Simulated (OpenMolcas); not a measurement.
# MN15/6-31G(d) (Cholesky decomposition, spherical functions) run of P2 (diphosphorus)

Aim: the vertical ionisation energy of P2 (diphosphorus) at MN15/6-31G* (Cholesky decomposition, spherical functions), from 2 runs. 

Program for the calculation: OpenMolcas 26.06.

**Experimental background.**

From NIST CCCBDB, for the gas: vertical ionisation energy 10.62 eV.

The runs below are set against these values where they give the same quantity.

### 1 The structure to begin with

P2: 2 atoms, total charge 0, spin state singlet. As SMILES, `P#P`. Geometry: the measured bond length.

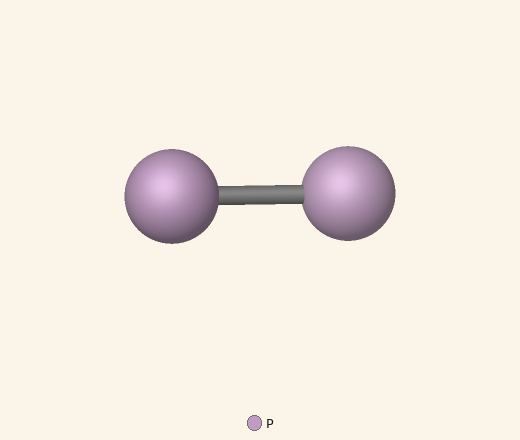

The structure, seen from a chosen angle (phosphorus pink).

### 2 A single-point energy at MN15/6-31G(d) (Cholesky decomposition, spherical functions)

The input, job.input:

```
* P2 Kohn-Sham DFT
>>> EXPORT MOLCAS_PRINT=2

&GATEWAY
 BasLib=$CurrDir
 Coord
 2
 bohr
 P      0.00000000     0.00000000     0.00000000
 P      0.00000000     0.00000000     3.57800744
 Basis=6-31Gs
 Group=NoSym

&SEWARD
 Low

&SCF
 KSDFT=2
 1.0 HYB_MGGA_X_MN15
 1.0 MGGA_C_MN15
 PrOrbitals=0
```

The basis set 6-31G* is read from a file made from the Basis Set Exchange's data (not shown).

Run with:

```bash
export MOLCAS_MEM=1860
pymolcas job.input > job.log
```

What it wrote:

```text
--- Start Module: gateway ---
[...]
--- Stop Module: gateway /rc=_RC_ALL_IS_WELL_ ---
--- Start Module: seward ---
[...]
      Basis functions           36
--- Stop Module: seward /rc=_RC_ALL_IS_WELL_ ---
--- Start Module: scf ---
[...]
       Convergence after  10 Iterations
[...]
::    Total KS-DFT energy                            -682.3672624246
[...]
      Total spin, S                                     0.0000000000
[...]
      Total electronic charge=   30.000000
      Total            charge=   -0.000000
[...]
      Dipole Moment (debye):
      Origin of the operator (angstrom)=    0.0000    0.0000    0.9467
                   X= -3.4429E-15               Y=  5.5937E-16               Z=  6.3907E-04           Total=  6.3907E-04
      Quadrupole Moment (debye*angstrom):
[...]
--- Stop Module: scf /rc=_RC_ALL_IS_WELL_ ---
[...]
```

Wall time 2.2 s (1 thread of Arm Neoverse V2, shared host); peak memory 0.092 GiB.

### 3 The doublet cation

The input, job.input:

```
>>> EXPORT MOLCAS_PRINT=2
&GATEWAY
BasLib
$CurrDir
Coord
2
bohr
P      0.00000000     0.00000000     0.00000000
P      0.00000000     0.00000000     3.57800744
Basis
6-31Gs
Group
NoSym
&SEWARD
Low
&SCF
UHF
Charge
1
Spin
2
KSDFT
2
1.0 HYB_MGGA_X_MN15
1.0 MGGA_C_MN15
PrOrbitals
0
```

The basis set 6-31G* is read from a file made from the Basis Set Exchange's data (not shown).

Run with:

```bash
export MOLCAS_MEM=1860
pymolcas job.input > job.log
```

What it wrote:

```text
--- Start Module: gateway ---
[...]
--- Stop Module: gateway /rc=_RC_ALL_IS_WELL_ ---
--- Start Module: seward ---
[...]
      Basis functions           36
--- Stop Module: seward /rc=_RC_ALL_IS_WELL_ ---
--- Start Module: scf ---
[...]
       Convergence after  16 Iterations
[...]
::    Total KS-DFT energy                            -681.9802917422
[...]
      Total spin, S                                     0.5009780952
[...]
      Total electronic charge=   29.000000
      Total            charge=    1.000000
[...]
      Dipole Moment (debye):
      Origin of the operator (angstrom)=    0.0000    0.0000    0.9467
                   X=  5.9169E-14               Y= -3.9181E-14               Z=  3.5862E-04           Total=  3.5862E-04
      Center of Charge (angstrom)
[...]
--- Stop Module: scf /rc=_RC_ALL_IS_WELL_ ---
[...]
```

Wall time 3.6 s (1 thread of Arm Neoverse V2, shared host); peak memory 0.092 GiB.

### 4 Results

Level: MN15/6-31G* (Cholesky decomposition, spherical functions).

```
                                          quantity          value
                          singlet P2: total energy  -682.36726 Eh
                         singlet P2: dipole moment         0.00 D
                           singlet P2: HOMO energy       -8.61 eV
                           singlet P2: LUMO energy       -1.94 eV
                         singlet P2: HOMO–LUMO gap        6.67 eV
                      doublet cation: total energy  -681.98029 Eh
doublet cation: HOMO energy (highest over α and β)      -15.81 eV
 doublet cation: LUMO energy (lowest over α and β)      -12.28 eV
                              doublet cation: ⟨S²⟩          0.752
vertical ionisation energy (to the doublet cation)      10.530 eV
```

This program's gradients are faulty for this kind of reference, so any forces in the log (doublet cation) can't be trusted; the energy can. Removing an electron at fixed nuclei costs 10.53 eV (243 kcal/mol). −ε(HOMO) before ionisation, 8.61 eV, is 1.92 eV below this ionisation energy. The measured vertical value is 10.62 eV (NIST CCCBDB): this level is 0.09 eV (0.8 %) too low.
